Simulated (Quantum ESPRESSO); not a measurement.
# Monolayer GeS, strain +5 %: surface electronic structure, part 5 of 5

Wanted: the bands by layer, the work function or ionisation potential, and valence spectra of monolayer GeS, strain +5 %.

Quantum ESPRESSO 7.5; DFT, PBEsol, plane waves, ultrasoft GBRV pseudopotentials, scalar-relativistic.

So far, gap on the path (eV): step 5 (planar potential and vacuum level) 1.73.

## Step 6: Projected DOS and spectra (continued)

The intensity has structure finer than the step of the table below, so its rows give means over 2 eV, whole bins alone (the curve runs from -24.4 to 1.38 eV). Peaks (eV: height): Ge K-beta valence -12.5: 29.6, -3.0: 100.0; Ge K-beta valence, E along x -12.4: 32.7, -3.2: 109; Ge K-beta valence, E along y -12.5: 26.6, -2.9: 99.0; Ge K-beta valence, E along z -12.5: 29.7, -0.8: 125; Ge L3-N1 -12.9: 18.6, -7.6: 99.8, -0.7: 41.6.

Shapes are the site's partial DOS without matrix elements, which overweights lines from ligand s bands. The intensity by emission energy less the core level's binding energy, zero at the valence-band maximum; means over each step; 7 of 10 lines; values in % of the unpolarised maximum:

| emission energy less the core level's binding energy (eV) | Ge K-beta valence | Ge K-beta valence, E along x | Ge K-beta valence, E along y | Ge K-beta valence, E along z | Ge L3-N1 | S K-beta | S K-beta, E along x |
| --- | --- | --- | --- | --- | --- | --- | --- |
| -22 | 0.909 | 0.895 | 0.861 | 0.971 | 0.261 | 0.140 | 0.137 |
| -20 | 1.27 | 1.26 | 1.20 | 1.35 | 0.370 | 0.168 | 0.165 |
| -18 | 2.02 | 2.03 | 1.88 | 2.16 | 0.593 | 0.222 | 0.219 |
| -16 | 4.30 | 4.29 | 3.93 | 4.67 | 1.33 | 0.328 | 0.320 |
| -14 | 15.9 | 16.1 | 14.3 | 17.2 | 10.1 | 1.08 | 0.941 |
| -12 | 24.6 | 27.2 | 22.0 | 24.6 | 11.9 | 1.63 | 1.52 |
| -10 | 10.1 | 10.9 | 9.43 | 9.87 | 7.72 | 1.94 | 2.09 |
| -8 | 13.0 | 13.9 | 13.0 | 12.0 | 68.1 | 19.0 | 21.2 |
| -6 | 24.8 | 27.1 | 25.6 | 21.5 | 38.1 | 14.8 | 15.0 |
| -4 | 77.2 | 87.6 | 77.8 | 66.1 | 14.0 | 60.5 | 66.7 |
| -2 | 90.3 | 78.5 | 90.2 | 102 | 19.0 | 86.1 | 79.3 |
| 0 | 54.8 | 23.5 | 50.1 | 90.8 | 24.0 | 40.3 | 29.8 |

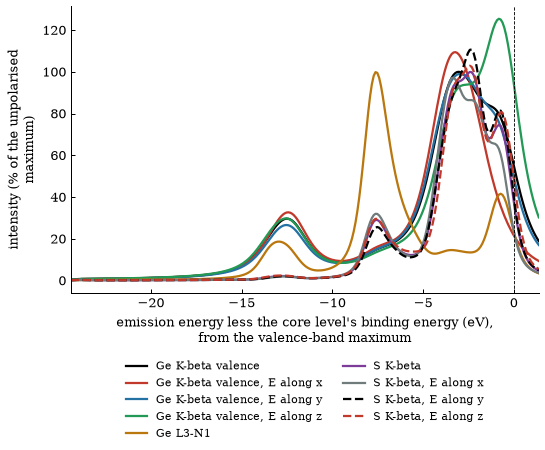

Intensity, plotted against emission energy less the core level's binding energy.

Recipe: projected DOS times atomic cross section and asymmetry factor (unpolarised light, 45° from the beam), occupied states only, a Lorentzian width of 0.2 eV growing by 0 eV per eV of binding energy, and a resolution of 0.3 eV. Each atom is damped by exp[−depth/(λ cos θ)], θ = 30° from the normal, λ from the universal curve. Curves are cut 10 eV under the photon energy, above any shell that the free atom's threshold puts out of reach, or at the lower edge of the window: 11.1 eV at 21.2 eV, 24.4 eV at 60 eV, 24.4 eV at 1486.7 eV, 24.4 eV at 2150 eV and 24.4 eV at 5950 eV. Matrix elements of the solid and inelastic losses aren't modelled, nor non-dipole terms, which matter above 3 keV.

Share of each shell in the spectrum's area (%), by photon energy:

| shell | 21.2 eV | 60 eV | 1486.7 eV | 2150 eV | 5950 eV |
| --- | --- | --- | --- | --- | --- |
| Ge 3d | 0.0 | 79.5 | 79.9 | 72.5 | 40.7 |
| Ge 4s | 0.1 | 1.9 | 5.4 | 8.7 | 27.5 |
| Ge 4p | 19.9 | 0.8 | 2.9 | 3.9 | 6.6 |
| S 3s | 0.0 | 4.7 | 6.7 | 9.6 | 20.3 |
| S 3p | 80.0 | 13.1 | 5.1 | 5.4 | 4.8 |

Cross sections used, in Mb an electron:

| shell | 21.2 eV | 60 eV | 1486.7 eV | 2150 eV | 5950 eV |
| --- | --- | --- | --- | --- | --- |
| Ge 3d | - | 0.46 | 0.0019 | 5.3e-4 | 1.0e-5 |
| Ge 4s | 0.0022 | 0.075 | 7.4e-4 | 3.7e-4 | 4.3e-5 |
| Ge 4p | 0.73 | 0.023 | 3.6e-4 | 1.5e-4 | 8.9e-6 |
| S 3s | - | 0.19 | 9.8e-4 | 4.3e-4 | 3.4e-5 |
| S 3p | 1.1 | 0.18 | 2.5e-4 | 8.0e-5 | 2.5e-6 |

## Step 7: Bands by layer

The bands are solved at chosen points on the fixed potential, and their plane-wave coefficients give each state's share by layer.

bands.in reads:

```
&control
  calculation = 'bands'
  prefix = 'pes'
  outdir = './tmp'
  pseudo_dir = './pp'
  verbosity = 'high'
/
&system
  ibrav = 0
  nat = 4
  ntyp = 2
  ecutwfc = 40.0
  ecutrho = 200.0
  occupations = 'smearing'
  nbnd = 28
  smearing = 'fd'
  degauss = 0.00147
/
&electrons
  conv_thr = 2.4e-08
  mixing_beta = 0.3
  electron_maxstep = 120
  mixing_mode = 'local-TF'
  diago_full_acc = .true.
/
ATOMIC_SPECIES
Ge 72.6300 ge_pbesol_v1.4.uspp.F.UPF
S 32.0600 s_pbesol_v1.4.uspp.F.UPF
CELL_PARAMETERS angstrom
 3.828300230 0.000000000 0.000000000
 0.000000000 4.513948810 0.000000000
 0.000000000 0.000000000 17.681039090
ATOMIC_POSITIONS crystal
Ge 0.750000000 0.635402990 0.569890110
S 0.250000000 0.989997010 0.559309140
S 0.750000000 0.489997010 0.440690860
Ge 0.250000000 0.135402990 0.430109890
K_POINTS crystal
48
 0.50000000 0.00000000 0.00000000 1
 0.45833333 0.00000000 0.00000000 1
 0.41666667 0.00000000 0.00000000 1
 0.37500000 0.00000000 0.00000000 1
 0.33333333 0.00000000 0.00000000 1
 0.29166667 0.00000000 0.00000000 1
 ! [... 40 more points ...]
 0.50000000 0.08333333 0.00000000 1
 0.50000000 0.04166667 0.00000000 1
```

Command:

```
OMP_NUM_THREADS=1 mpirun -n 4 pw.x -nk 4 -in bands.in > bands.out
```

The program printed:

```text
[banner, memory and clock lines left out]
Program PWSCF v.7.5 starts

          URL

     Atomic positions and unit cell read from directory:
     ./tmp/pes.save/

     Message from routine setup:
     using ibrav=0 with symmetry is DISCOURAGED, use correct ibrav instead

     G-vector sticks info

     bravais-lattice index     =            0
     lattice parameter (alat)  =       7.2344  a.u.
     unit-cell volume          =    2061.8972 (a.u.)^3
     number of atoms/cell      =            4
     number of atomic types    =            2
     number of electrons       =        40.00
     number of Kohn-Sham states=           28
     kinetic-energy cutoff     =      40.0000  Ry
     charge density cutoff     =     200.0000  Ry
     Exchange-correlation= SLA  PW   PSX  PSC
                           (   1   4  10   8   0   0   0)

     celldm(1)=   7.234439  celldm(2)=   0.000000  celldm(3)=   0.000000
     celldm(4)=   0.000000  celldm(5)=   0.000000  celldm(6)=   0.000000

     crystal axes: (cart. coord. in units of alat)
               a(1) = (   1.000000   0.000000   0.000000 )
               a(2) = (   0.000000   1.179100   0.000000 )
               a(3) = (   0.000000   0.000000   4.618509 )

     reciprocal axes: (cart. coord. in units 2 pi/alat)
               b(1) = (  1.000000  0.000000  0.000000 )
               b(2) = (  0.000000  0.848104  0.000000 )
               b(3) = (  0.000000  0.000000  0.216520 )

     PseudoPot. # 1 for Ge read from file:
     ./pp/ge_pbesol_v1.4.uspp.F.UPF
     Pseudo is Ultrasoft + core correction, Zval = 14.0
     Generated by new atomic code, or converted to UPF format
     Using radial grid of  873 points,  6 beta functions with:
                l(1) =   0
                l(2) =   0
                l(3) =   1
                l(4) =   1
                l(5) =   2
                l(6) =   2
     Q(r) pseudized with  8 coefficients,  rinner =    1.400   1.400   1.400
                                                       1.400   1.400

     PseudoPot. # 2 for S  read from file:
     ./pp/s_pbesol_v1.4.uspp.F.UPF
     Pseudo is Ultrasoft + core correction, Zval =  6.0
     Generated by new atomic code, or converted to UPF format
     Using radial grid of  907 points,  6 beta functions with:
                l(1) =   0
                l(2) =   0
                l(3) =   1
                l(4) =   1
                l(5) =   2
                l(6) =   2
     Q(r) pseudized with  8 coefficients,  rinner =    1.300   1.300   1.300
                                                       1.300   1.300

     atomic species   valence    mass     pseudopotential
     Ge               14.00    72.63000     Ge( 1.00)
     S                 6.00    32.06000     S ( 1.00)

      4 Sym. Ops. (no inversion) found ( 3 have fractional translation)

                                    s                        frac. trans.

      isym =  1     identity

 cryst.   s( 1) = (     1          0          0      )
                  (     0          1          0      )
                  (     0          0          1      )

 cart.    s( 1) = (  1.0000000  0.0000000  0.0000000 )
                  (  0.0000000  1.0000000  0.0000000 )
                  (  0.0000000  0.0000000  1.0000000 )

      isym =  2     180 deg rotation - cart. axis [0,1,0]

 cryst.   s( 2) = (    -1          0          0      )    f =(  0.0000000 )
                  (     0          1          0      )       (  0.5000000 )
                  (     0          0         -1      )       (  0.0000000 )

 cart.    s( 2) = ( -1.0000000  0.0000000  0.0000000 )    f =(  0.0000000 )
                  (  0.0000000  1.0000000  0.0000000 )       (  0.5895500 )
                  (  0.0000000  0.0000000 -1.0000000 )       (  0.0000000 )

      isym =  3     inv. 180 deg rotation - cart. axis [0,0,1]

 cryst.   s( 3) = (     1          0          0      )    f =(  0.5000000 )
                  (     0          1          0      )       (  0.5000000 )
                  (     0          0         -1      )       (  0.0000000 )

 cart.    s( 3) = (  1.0000000  0.0000000  0.0000000 )    f =(  0.5000000 )
                  (  0.0000000  1.0000000  0.0000000 )       (  0.5895500 )
                  (  0.0000000  0.0000000 -1.0000000 )       (  0.0000000 )

      isym =  4     inv. 180 deg rotation - cart. axis [1,0,0]

 cryst.   s( 4) = (    -1          0          0      )    f =(  0.5000000 )
                  (     0          1          0      )       (  0.0000000 )
                  (     0          0          1      )       (  0.0000000 )

 cart.    s( 4) = ( -1.0000000  0.0000000  0.0000000 )    f =(  0.5000000 )
                  (  0.0000000  1.0000000  0.0000000 )       (  0.0000000 )
                  (  0.0000000  0.0000000  1.0000000 )       (  0.0000000 )

   Cartesian axes

     site n.     atom                  positions (alat units)
         1        Ge     tau(   1) = (   0.7500000   0.7492037   2.6320426  )
         2        S      tau(   2) = (   0.2500000   1.1673055   2.5831743  )
         3        S      tau(   3) = (   0.7500000   0.5777555   2.0353347  )
         4        Ge     tau(   4) = (   0.2500000   0.1596537   1.9864664  )

   Crystallographic axes

     site n.     atom                  positions (cryst. coord.)
         1        Ge     tau(   1) = (  0.7500000  0.6354030  0.5698901  )
[...]
4        Ge     tau(   4) = (  0.2500000  0.1354030  0.4301099  )

     number of k points=    48  Fermi-Dirac smearing, width (Ry)=  0.0015
                       cart. coord. in units 2pi/alat
        k(    1) = (   0.5000000   0.0000000   0.0000000), wk =   0.0416667
        k(    2) = (   0.4583333   0.0000000   0.0000000), wk =   0.0416667
        k(    3) = (   0.4166667   0.0000000   0.0000000), wk =   0.0416667
        k(    4) = (   0.3750000   0.0000000   0.0000000), wk =   0.0416667
        k(    5) = (   0.3333333   0.0000000   0.0000000), wk =   0.0416667
        k(    6) = (   0.2916667   0.0000000   0.0000000), wk =   0.0416667
        k(    7) = (   0.2500000   0.0000000   0.0000000), wk =   0.0416667
        k(    8) = (   0.2083333   0.0000000   0.0000000), wk =   0.0416667
        k(    9) = (   0.1666667   0.0000000   0.0000000), wk =   0.0416667
        k(   10) = (   0.1250000   0.0000000   0.0000000), wk =   0.0416667
[...]
cryst. coord.
[...]
k(   44) = (   0.5000000   0.2083333   0.0000000), wk =   0.0416667
        k(   45) = (   0.5000000   0.1666667   0.0000000), wk =   0.0416667
        k(   46) = (   0.5000000   0.1250000   0.0000000), wk =   0.0416667
        k(   47) = (   0.5000000   0.0833333   0.0000000), wk =   0.0416667
        k(   48) = (   0.5000000   0.0416667   0.0000000), wk =   0.0416667

     Dense  grid:    98489 G-vectors     FFT dimensions: (  36,  40, 160)

     Smooth grid:    70545 G-vectors     FFT dimensions: (  30,  36, 135)

     Dynamical RAM for                 wfc:       3.76 MB

     Dynamical RAM for     wfc (w. buffer):       3.76 MB

     Dynamical RAM for           str. fact:       3.01 MB

     Dynamical RAM for           local pot:       0.00 MB

     Dynamical RAM for          nlocal pot:       9.68 MB

     Dynamical RAM for                qrad:       2.27 MB

     Dynamical RAM for          rho,v,vnew:       9.78 MB

     Dynamical RAM for           G-vectors:       6.17 MB

     Dynamical RAM for          h,s,v(r/c):       0.14 MB

     Dynamical RAM for          <psi|beta>:       0.03 MB

     Dynamical RAM for                 psi:       7.53 MB

     Dynamical RAM for                hpsi:       7.53 MB

     Dynamical RAM for                spsi:       7.53 MB

     Dynamical RAM for      wfcinit/wfcrot:       7.55 MB

     Dynamical RAM for           addusdens:      71.76 MB

     The potential is recalculated from file :
     ./tmp/pes.save/charge-density

     negative rho (up, down):  6.883E-05 0.000E+00
     Starting wfcs are   26 randomized atomic wfcs +    2 random wfcs

     Band Structure Calculation
     Davidson diagonalization with overlap

     Computing kpt #:     1  of    12 on this pool

     Computing kpt #:     2  of    12 on this pool

     Computing kpt #:     3  of    12 on this pool

     Computing kpt #:     4  of    12 on this pool

     Computing kpt #:     5  of    12 on this pool

     Computing kpt #:     6  of    12 on this pool

     Computing kpt #:     7  of    12 on this pool

     Computing kpt #:     8  of    12 on this pool

     Computing kpt #:     9  of    12 on this pool

     Computing kpt #:    10  of    12 on this pool

     Computing kpt #:    11  of    12 on this pool

     Computing kpt #:    12  of    12 on this pool

     ethr =  6.00E-11,  avg # of iterations = 40.7

     End of band structure calculation

          k = 0.5000 0.0000 0.0000 (  8810 PWs)   bands (ev):

   -26.0151 -26.0151 -25.9988 -25.9988 -25.9760 -25.9760 -25.9618 -25.9618
   -25.9485 -25.9485 -14.3192 -14.3192  -9.6382  -9.6382  -5.1333  -5.1333
    -4.0284  -4.0284  -2.8542  -2.8542   0.1756   0.1756   1.1213   1.1213
     2.2636   2.2636   5.0575   5.0575

          k = 0.4583 0.0000 0.0000 (  8802 PWs)   bands (ev):

   -26.0151 -26.0149 -25.9992 -25.9987 -25.9767 -25.9754 -25.9621 -25.9615
   -25.9489 -25.9482 -14.4789 -14.1755  -9.8047  -9.4245  -5.1941  -5.1129
    -4.0839  -3.9828  -2.8517  -2.8236   0.0707   0.3247   0.9693   1.3461
     2.0047   2.5318   4.8433   5.0945

          k = 0.4167 0.0000 0.0000 (  8828 PWs)   bands (ev):

   -26.0149 -26.0145 -25.9998 -25.9988 -25.9773 -25.9748 -25.9623 -25.9611
   -25.9494 -25.9480 -14.6467 -14.0551  -9.9186  -9.1709  -5.2763  -5.1407
    -4.1606  -3.9384  -2.8282  -2.7543   0.0078   0.5131   0.9102   1.6066
     1.7825   2.7951   4.5734   4.9330

          k = 0.3750 0.0000 0.0000 (  8820 PWs)   bands (ev):

   -26.0146 -26.0140 -26.0006 -25.9992 -25.9780 -25.9743 -25.9623 -25.9606
[...]
1.9541   3.0351   4.3112   4.6996

          k = 0.3333 0.0000 0.0000 (  8804 PWs)   bands (ev):

[...]
2.2701   3.2212   4.0918   4.4601

          k = 0.2917 0.0000 0.0000 (  8804 PWs)   bands (ev):

[...]
2.5656   3.3046   3.9508   4.2354

          k = 0.2500 0.0000 0.0000 (  8807 PWs)   bands (ev):

[...]
2.7992   3.2613   3.8939   4.0338

          k = 0.2083 0.0000 0.0000 (  8829 PWs)   bands (ev):

[...]
2.9925   3.1492   3.8568   3.8602

          k = 0.1667 0.0000 0.0000 (  8825 PWs)   bands (ev):

[...]
3.0273   3.2298   3.7167   3.8041

          k = 0.1250 0.0000 0.0000 (  8845 PWs)   bands (ev):

[...]
2.9208   3.5085   3.6046   3.7446

[...]
k = 0.5000 0.1767 0.0000 (  8822 PWs)   bands (ev):

[...]
2.5761   2.5761   4.9225   4.9225

          k = 0.5000 0.1414 0.0000 (  8826 PWs)   bands (ev):

[...]
2.2974   2.2974   4.9681   4.9681

          k = 0.5000 0.1060 0.0000 (  8812 PWs)   bands (ev):

[...]
2.2731   2.2731   5.0099   5.0099

          k = 0.5000 0.0707 0.0000 (  8816 PWs)   bands (ev):

[...]
-25.9485 -25.9485 -14.3092 -14.3092  -9.6282  -9.6282  -5.2194  -5.2194
    -4.1342  -4.1342  -2.8008  -2.8008   0.1382   0.1382   1.4590   1.4590
     2.2677   2.2677   5.0387   5.0387

          k = 0.5000 0.0353 0.0000 (  8814 PWs)   bands (ev):

   -26.0151 -26.0151 -25.9988 -25.9988 -25.9760 -25.9760 -25.9618 -25.9618
   -25.9485 -25.9485 -14.3167 -14.3167  -9.6357  -9.6357  -5.1556  -5.1556
    -4.0573  -4.0573  -2.8374  -2.8374   0.1556   0.1556   1.2165   1.2165
     2.2647   2.2647   5.0533   5.0533

     XML data file, pseudopotentials, collected wavefunctions

                                        0.00s GPU  (     567 calls)
```

Run time: 33 s. Hardware: 4 MPI ranks of Arm Neoverse V2, shared host.

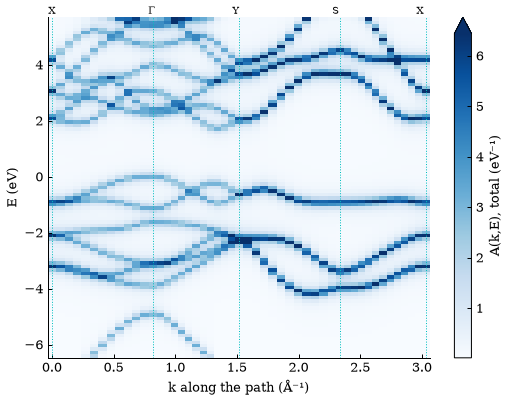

A(k,E), total over k along the path and E. Zero: valence-band maximum.

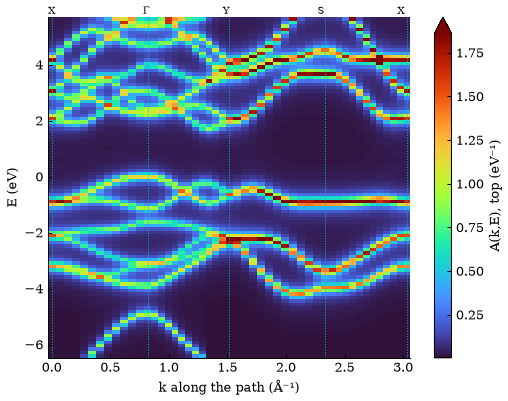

A(k,E), top over k along the path and E. Zero: valence-band maximum.

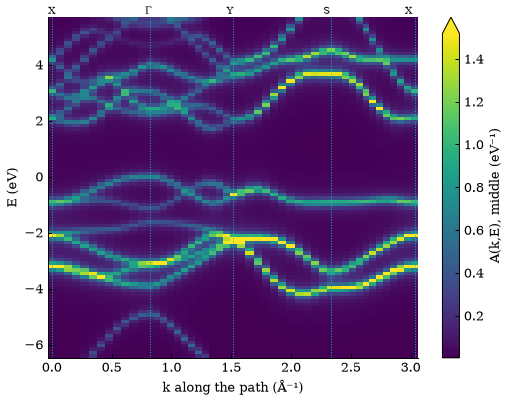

A(k,E), middle over k along the path and E. Zero: valence-band maximum.

Peaks of A(k,E) at the labelled points: for each region the eleven nearest the zero at most, each over 6 % of that point's highest, and the highest may be left out; weight and spread sum the levels within three half widths or 0.3 eV, so near peaks share levels. Peaks of the spectral function, the first 40 of 81 rows:

| point | weight on | E (eV) | A (1/eV) | weight near the peak | rms spread of levels (eV) |
| --- | --- | --- | --- | --- | --- |
| X | total | -3.21 | 6.377 | 2 | 0 |
| X | total | -2.09 | 6.453 | 2 | 0 |
| X | total | -0.93 | 6.392 | 2 | 0 |
| X | total | 2.11 | 6.465 | 2 | 0 |
| X | total | 3.05 | 6.486 | 2 | 0 |
| X | total | 4.19 | 6.416 | 2 | 0 |
| X | top | -3.21 | 1.399 | 0.438 | 0 |
| X | top | -2.09 | 1.555 | 0.481 | 0 |
| X | top | -0.93 | 1.959 | 0.614 | 0 |
| X | top | 2.11 | 1.821 | 0.563 | 0 |
| X | top | 3.05 | 1.796 | 0.553 | 0 |
| X | top | 4.19 | 1.995 | 0.623 | 0 |
| X | middle | -3.21 | 1.856 | 0.584 | 0 |
| X | middle | -2.09 | 1.596 | 0.495 | 0 |
| X | middle | -0.93 | 1.223 | 0.382 | 0 |
| X | middle | 2.11 | 1.048 | 0.324 | 0 |
| X | middle | 3.05 | 1.003 | 0.309 | 0 |
| X | middle | 4.19 | 0.855 | 0.266 | 0 |
| Γ | total | -4.89 | 3.23 | 1 | 0 |
| Γ | total | -3.89 | 3.334 | 1 | 0 |
| Γ | total | -3.13 | 6.008 | 2 | 0.028 |
| Γ | total | -1.63 | 3.351 | 1 | 0 |
| Γ | total | -1.13 | 3.354 | 1 | 0 |
| Γ | total | 0.01 | 3.234 | 1 | 0 |
| Γ | total | 2.27 | 4.066 | 2 | 0.088 |
| Γ | total | 2.41 | 4.114 | 2 | 0.088 |
| Γ | total | 3.03 | 3.389 | 1 | 0 |
| Γ | total | 3.99 | 3.343 | 1 | 0 |
| Γ | total | 4.71 | 3.383 | 1 | 0 |
| Γ | top | -4.89 | 0.997 | 0.309 | 0 |
| Γ | top | -3.89 | 1.027 | 0.312 | 0 |
| Γ | top | -3.13 | 1.221 | 0.403 | 0.028 |
| Γ | top | -1.63 | 0.847 | 0.251 | 0 |
| Γ | top | -1.13 | 0.955 | 0.286 | 0 |
| Γ | top | 0.01 | 1.147 | 0.356 | 0 |
| Γ | top | 2.25 | 1.228 | 0.542 | 0.087 |
| Γ | top | 2.41 | 0.993 | 0.542 | 0.087 |
| Γ | top | 3.03 | 0.893 | 0.264 | 0 |
| Γ | top | 3.99 | 0.757 | 0.225 | 0 |
| Γ | top | 4.71 | 0.898 | 0.267 | 0 |

States with weight above 0.08 nearest the zero at X of the zone, within the window kept, -6.7 to 5.7 eV (levels that the program groups as degenerate share a row):

| E (eV) | weight, total | weight, top | weight, middle |
| --- | --- | --- | --- |
| -3.20 | 2.00 | 0.44 | 0.58 |
| -2.10 | 2.00 | 0.48 | 0.49 |
| -0.93 | 2.00 | 0.61 | 0.38 |
| 2.10 | 2.00 | 0.56 | 0.32 |
| 3.05 | 2.00 | 0.55 | 0.31 |
| 4.19 | 2.00 | 0.62 | 0.27 |

States with weight above 0.08 nearest the zero at Γ of the zone, within the window kept, -6.7 to 5.7 eV (levels that the program groups as degenerate share a row):

| E (eV) | weight, total | weight, top | weight, middle |
| --- | --- | --- | --- |
| -3.90 | 1.00 | 0.31 | 0.26 |
| -3.16 | 1.00 | 0.21 | 0.28 |
| -3.10 | 1.00 | 0.20 | 0.24 |
| -1.64 | 1.00 | 0.25 | 0.12 |
| -1.14 | 1.00 | 0.29 | 0.11 |
| 0.00 | 1.00 | 0.36 | 0.21 |
| 2.24 | 1.00 | 0.33 | 0.14 |
| 2.42 | 1.00 | 0.22 | 0.25 |
| 3.03 | 1.00 | 0.26 | 0.18 |
| 3.98 | 1.00 | 0.23 | 0.23 |

States with weight above 0.08 nearest the zero at Y of the zone, within the window kept, -6.7 to 5.7 eV (levels that the program groups as degenerate share a row):

| E (eV) | weight, total | weight, top | weight, middle |
| --- | --- | --- | --- |
| -2.28 | 2.00 | 0.61 | 0.57 |
| -2.23 | 2.00 | 0.42 | 0.40 |
| -0.63 | 2.00 | 0.48 | 0.47 |
| 2.02 | 2.00 | 0.60 | 0.24 |
| 3.62 | 2.00 | 0.54 | 0.31 |
| 4.08 | 2.00 | 0.63 | 0.28 |

States with weight above 0.08 nearest the zero at S of the zone, within the window kept, -6.7 to 5.7 eV (levels that the program groups as degenerate share a row):

| E (eV) | weight, total | weight, top | weight, middle |
| --- | --- | --- | --- |
| -3.99 | 2.00 | 0.47 | 0.49 |
| -3.39 | 2.00 | 0.54 | 0.37 |
| -0.93 | 2.00 | 0.69 | 0.35 |
| 3.67 | 2.00 | 0.58 | 0.46 |
| 4.50 | 2.00 | 0.49 | 0.42 |

## Step 8: Outcome

```json
{
  "ionisation potential": "5.25 eV",
  "electron affinity (Kohn–Sham)": "3.53 eV"
}
```

**Reading.** The valence top of monolayer GeS, strain +5 % lies 5.25 eV below the vacuum and the lowest empty level 3.53 eV. The gap on the path is indirect, from Γ to a point between Γ and Y. The scalar-relativistic gap is 0.72 eV wider than in the crystal as given, the usual direction, since the bands that disperse along the stacking narrow in few sheets; relaxation of the sheet may add to it. At 21.2 eV the valence spectrum has its highest listed peaks within 10.7 eV at 0.8 eV (S 3p), 2.2 eV (S 3p), 3.4 eV (S 3p) and 7.7 eV (S 3p). At 1486.7 eV the valence spectrum has its highest listed peaks within 13 eV at 0.8 eV (mixed, S 3p leading), 2.3 eV (S 3p), 3.4 eV (S 3p), 7.7 eV (Ge 4s) and 12.2 eV (S 3s). The shell named is the one with most of the intensity, cross sections included, not always the one with most states there. In the main run, from 1486.7 eV towards hard X-rays the Ge 4s share grows by 22 points, as its cross section falls more slowly with photon energy than those of the shells it gains on. The strain counts from the parent's lattice, not from this functional's own. Where the k-mesh misses a band edge that the path finds, ionisation potential and affinity are moved to the path's edges (step: bands potential). Semilocal functionals put filled localised shells such as Ge 3d too near the top of the filled states. The affinity uses the Kohn–Sham gap, which is too small, so the true affinity is lower and the true ionisation potential usually higher.

[Logs are printed without paths, hosts, clocks, repeated set-up lines and the standing remarks that a program may print on its own settings, such as how far it seeks lower states.]

[Hosts, paths, dates, database ids (printed as entryN), source tags and the programs' standing remarks are cut or masked in the printed files.]

[Maps of the electrostatic potential energy from the unnamed code leave out the sawtooth potential of an applied field or a dipole correction, so their vacuum need not be flat; work functions include it.]
